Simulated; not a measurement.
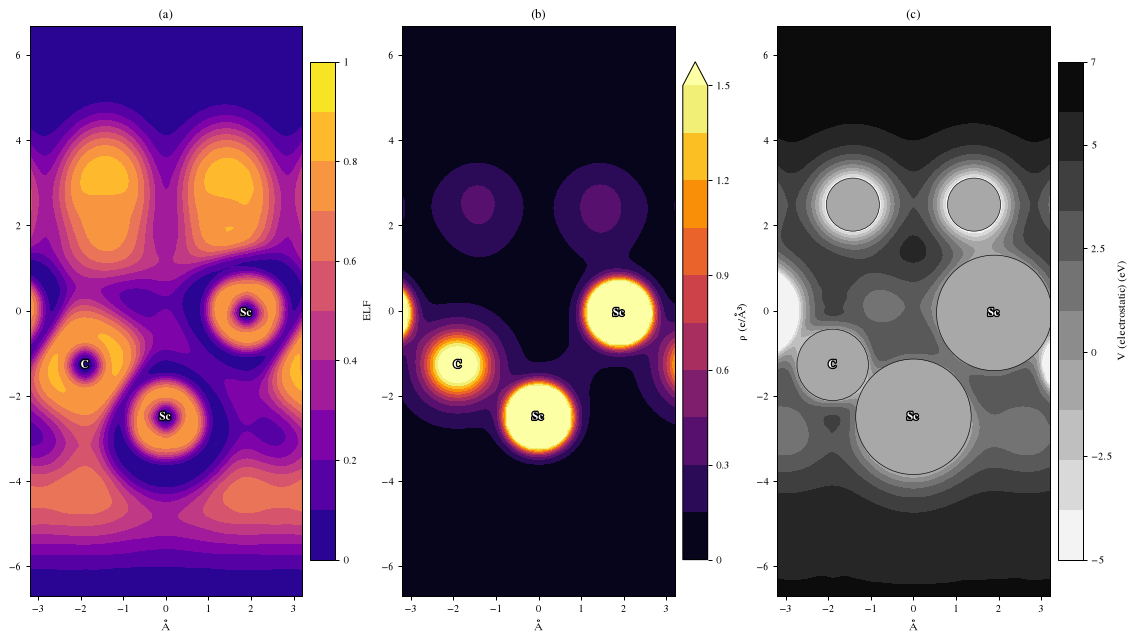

The picture shows: Sc2SiC (slab). (a) electron localisation function; (b) valence pseudo-density; (c) electrostatic potential energy of an electron on the (110) plane of the calculation cell, a cut from vacuum to vacuum. Grey discs cover the atomic cores in the potential map.

Not relaxed (largest force 0.8 eV/Å); the program warned that a starting moment wasn't kept; spin-polarised, but the moments vanished.

These are results of DFT PBE+D3(BJ), scalar-relativistic, plane waves, PAW, not measurements.

Core electrons are frozen (PAW), and the valence fields are smoothed inside the atomic spheres.

```yaml
crystal:
  lattice:
    - [3.28420, 0.00000, 0.00000]
    - [-1.64210, 2.84420, 0.00000]
    - [0.00000, 0.00000, 17.93787]
  atoms:
    - { symbol: Sc, position: [0.33333, 0.66667, 0.22299] }
    - { symbol: C, position: [0.00000, 0.00000, 0.29095] }
    - { symbol: Sc, position: [0.66667, 0.33333, 0.35890] }
    - { symbol: Si, position: [0.83333, 0.66667, 0.50059] }
```

> Read the bonding off the picture.

- Atoms in the plane: Sc and C.
- Atoms just off the plane (Si, 0.8 Å away) can leave unmarked features too.
- Sc–C (2.25 Å): ρ is about 0.43 e/Å³ halfway; the ELF peaks at about 0.80 in the valence shell of C, 0.7 Å from its nucleus, and is about 0.25 at the midpoint.
- The density dies away to nearly zero in the vacuum.
- The features right at Sc lie inside the PAW spheres, where the map follows smoothed inner orbitals and isn't to be read closely.
- Outside the cores the potential energy rises away from the atoms and is highest in the vacuum; its zero is arbitrary.

> Does the calculation make it a metal, or give it a gap?

It is gapless in this calculation (a metal or semimetal).

Time and hardware: the PBE+D3(BJ) relaxation behind this (4 atoms in its input) took 57 s of wall time on one thread of Arm Neoverse V2, with a peak memory of 0.49 GiB. Command: `dft run input.yaml --threads 1 --pin off --max-ram 3072MiB --backend cpu --events-out ev --progress --plain --runs-dir out`. The host was shared with other jobs. The program was a development build.
